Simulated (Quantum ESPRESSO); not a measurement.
# CaS (Oldhamite): from Born charge to LO-TO splitting

Wanted: the LO mode of CaS (Oldhamite) from the TO mode and the field response.

Program: Quantum ESPRESSO 7.5. Level of theory: DFT LDA, scalar-relativistic, plane waves, PseudoDojo norm-conserving pseudopotentials. Results are calculated unless marked as measured.

The database entry behind the starting cell differs from later determinations by our own check (0.1 to 0.3 % short, probably kX units), so it need not match the best structure at ambient conditions.

### 1. Set-up

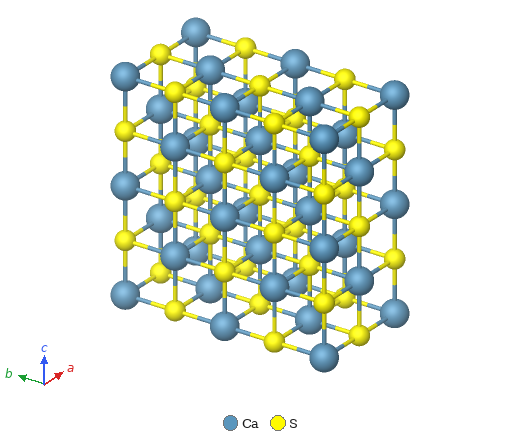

Start, viewed from a free direction; calcium blue, sulfur yellow. 1×2×2 cells are drawn. This picture shows the conventional cell, with its axes. Some periodic images of atoms are drawn too.

Structure file:

```cif
data_structure
_symmetry_space_group_name_H-M 'Fm-3m'
_symmetry_Int_Tables_number 225
_cell_length_a 5.5622
_cell_length_b 5.5622
_cell_length_c 5.5622
_cell_angle_alpha 90.000
_cell_angle_beta 90.000
_cell_angle_gamma 90.000
_cell_volume 172.08
loop_
_atom_site_label
_atom_site_type_symbol
_atom_site_symmetry_multiplicity
_atom_site_Wyckoff_symbol
_atom_site_fract_x
_atom_site_fract_y
_atom_site_fract_z
_atom_site_occupancy
Ca1 Ca 4 a 0.00000 0.00000 0.00000 1
S1 S 4 b 0.50000 0.00000 0.00000 1
```

This is the cell after its relaxation at this level of theory, not the database cell from which that began.

### 2. What the response run gave

A linear-response run on the relaxed cell, with the response to an electric field; only its zone-centre results are used. Cutoff 72 Ry, k mesh 8×8×8.

What it wrote:

```text
[banners, grids, parts of the stress and lines that vanish by symmetry left out]
Program PHONON v.7.5
     Reading xml data from directory:

[...]
Exchange-correlation= PW
                           (   1   4   0   0   0   0   0)
[...]
kinetic-energy cut-off    =      72.0000  Ry
     charge density cut-off    =     288.0000  Ry
     convergence threshold     =      1.0E-18
[...]
Exchange-correlation= PW
                           (   1   4   0   0   0   0   0)
[...]
q = (   0.0000000   0.0000000   0.0000000 )
     49 Sym.Ops. (with q -> -q+G )
     G cutoff =  402.9895  (  23973 G-vectors)     FFT grid: ( 45, 45, 45)
     number of k points=    29
[...]
Mode symmetry, O_h (m-3m)  point group:
[...]
Dielectric constant
[...]
End of electric fields calculation
          Dielectric constant in cartesian axis
          (       5.424893847       0.000000000       0.000000000 )
          (       0.000000000       5.424893847      -0.000000000 )
          (       0.000000000      -0.000000000       5.424893847 )
          Effective charges (d Force / dE) in cartesian axis without acoustic sum rule applied (asr)
           atom    1  Ca    Mean Z*:        2.35704
      Ex  (        2.35704        0.00000        0.00000 )
      Ey  (        0.00000        2.35704        0.00000 )
      Ez  (       -0.00000        0.00000        2.35704 )
           atom    2  S     Mean Z*:       -2.36082
      Ex  (       -2.36082       -0.00000       -0.00000 )
      Ey  (       -0.00000       -2.36082       -0.00000 )
      Ez  (       -0.00000       -0.00000       -2.36082 )
          Effective charges Sum: Mean:       -0.00378
[...]
Effective charges (d Force / dE) in cartesian axis with asr applied:
           atom    1  Ca    Mean Z*:        2.35893
[...]
atom    2  S     Mean Z*:       -2.35893
[...]
Representation #   1 modes #   1   2   3
[...]
End of self-consistent calculation
     Convergence has been achieved
     Representation #   2 modes #   4   5   6
[...]
End of self-consistent calculation
     Convergence has been achieved
[...]
Dielectric constant in cartesian axis
          (       5.424893847       0.000000000       0.000000000 )
          (       0.000000000       5.424893847      -0.000000000 )
          (       0.000000000      -0.000000000       5.424893847 )
          Effective charges (d Force / dE) in cartesian axis without acoustic sum rule applied (asr)
           atom    1  Ca    Mean Z*:        2.35704
      Ex  (        2.35704        0.00000        0.00000 )
      Ey  (        0.00000        2.35704        0.00000 )
      Ez  (       -0.00000        0.00000        2.35704 )
           atom    2  S     Mean Z*:       -2.36082
      Ex  (       -2.36082       -0.00000       -0.00000 )
      Ey  (       -0.00000       -2.36082       -0.00000 )
      Ez  (       -0.00000       -0.00000       -2.36082 )
          Effective charges Sum: Mean:       -0.00378
[...]
Effective charges (d Force / dE) in cartesian axis with asr applied:
           atom    1  Ca    Mean Z*:        2.35893
[...]
atom    2  S     Mean Z*:       -2.35893
[...]
q = (    0.000000000   0.000000000   0.000000000 )
[...]
freq (    1) =       0.029879 [THz] =       0.996667 [cm-1]
     freq (    2) =       0.029879 [THz] =       0.996667 [cm-1]
     freq (    3) =       0.029879 [THz] =       0.996667 [cm-1]
     freq (    4) =       7.272335 [THz] =     242.578987 [cm-1]
     freq (    5) =       7.272335 [THz] =     242.578987 [cm-1]
     freq (    6) =       7.272335 [THz] =     242.578987 [cm-1]
[...]
Mode symmetry, O_h (m-3m)  point group:
     freq (   1-   3) =          1.0  [cm-1]   --> T_1u G_15  G_4- I
     freq (   4-   6) =        242.6  [cm-1]   --> T_1u G_15  G_4- I

   JOB DONE.
```

```csv
quantity,value
cell volume Ω (Å³),43.021
mass of Ca (u),40.078
mass of S (u),32.060
"Born charge of Ca, raw (e)",2.357
"Born charge of S, raw (e)",-2.361
ε∞,5.425
ω(TO) after the sum rule (cm⁻¹),242.6
```

### 3. The calculation

The charges must sum to zero over the cell; taking off their mean, -0.002 e, leaves Z* = 2.359 e on Ca. In the polar mode Ca moves against S, so the reduced mass is μ = 40.08 × 32.06 / 72.14 = 17.812 u.

A longitudinal wave builds up a field that adds to the restoring force: ω(LO)² = ω(TO)² + 4π Z*² / (μ Ω ε∞), in Hartree atomic units. With μ = 32469 electron masses and Ω = 290.32 bohr³ the second term is 1.3674e-06 Ha², or 65866 cm⁻² (1 Ha = 219474.6 cm⁻¹).

So ω(LO) = √(58845 + 65866) = 353.1 cm⁻¹, and by the Lyddane-Sachs-Teller relation ε₀ = ε∞ (ω(LO)/ω(TO))² = 11.50.

### 4. Check against the program

The analysis program adds the same non-analytic term to the full matrix, here for q along (1 0 0).

What it wrote:

```text
[banner, memory and clock lines left out]
Program DYNMAT v.7.5

     Reading Dynamical Matrix from file g.dyn
     ...Force constants read
     ...epsilon and Z* read

     Polarizability (A^3 units)
     multiply by 0.404046 for Clausius-Mossotti correction
        15.148616    0.000000    0.000000
         0.000000   15.148616   -0.000000
         0.000000   -0.000000   15.148616

     IR activities are in (D/A)^2/amu units

# mode   [cm-1]    [THz]      IR
    1     -0.00   -0.0000    0.0000
    2     -0.00   -0.0000    0.0000
    3      0.00    0.0000    0.0000
    4    242.58    7.2723    7.2076
    5    242.58    7.2723    7.2076
    6    353.15   10.5870    7.2076
```

ε₀ comes from the program's run without a direction of q.

```csv
quantity,by hand,program
ω(LO) (cm⁻¹),353.1,353.1
ε₀,11.50,11.50
```

### 5. What came out

- TO mode: 242.6 cm⁻¹
- LO mode: 353.1 cm⁻¹
- static dielectric constant: 11.50

The LO mode of CaS (Oldhamite) lies at 353 cm⁻¹, 111 cm⁻¹ above the TO mode; the formula meets the program within 0.1 cm⁻¹, as it must for a cubic crystal with one polar mode. ω(LO)² − ω(TO)² goes with Z*²/ε∞: an error of 5 % in ε∞ would move the LO mode by 4.5 cm⁻¹, and semilocal functionals tend to overestimate ε∞. These are harmonic values at zero temperature, at the volume of this functional, for the structure held cubic; stability elsewhere in the zone is no part of this calculation.

Measured cost of this study's runs, whether or not they are used above (LDA, CaS, 2 atoms, k-mesh 8×8×8, cutoff 72 Ry), on shared hosts:

| program | run | hardware | runs | wall time |
| --- | --- | --- | --- | --- |
| Quantum ESPRESSO's pw.x | SCF | 4 MPI ranks of Intel Xeon at 2.70GHz | 1 | 11 s |
| Quantum ESPRESSO's ph.x | phonons by linear response | 4 MPI ranks of Intel Xeon at 2.70GHz | 1 | 2.5 min |
| Quantum ESPRESSO's dynmat.x | zone-centre modes, IR and Raman | 1 thread of Intel Xeon at 2.70GHz | 2 | 0.71 to 0.73 s each |

Each time is that of one step. Some steps read the files of earlier runs, which need not all be listed here.

[Host names and launcher messages were left out of these logs when they were recorded.]

[Logs are printed without paths, hosts, clocks, repeated set-up lines and the standing remarks that a program may print on its own settings, such as how far it seeks lower states.]

[Hosts, paths, dates, database ids (printed as entryN), source tags and the programs' standing remarks are cut or masked in the printed files.]
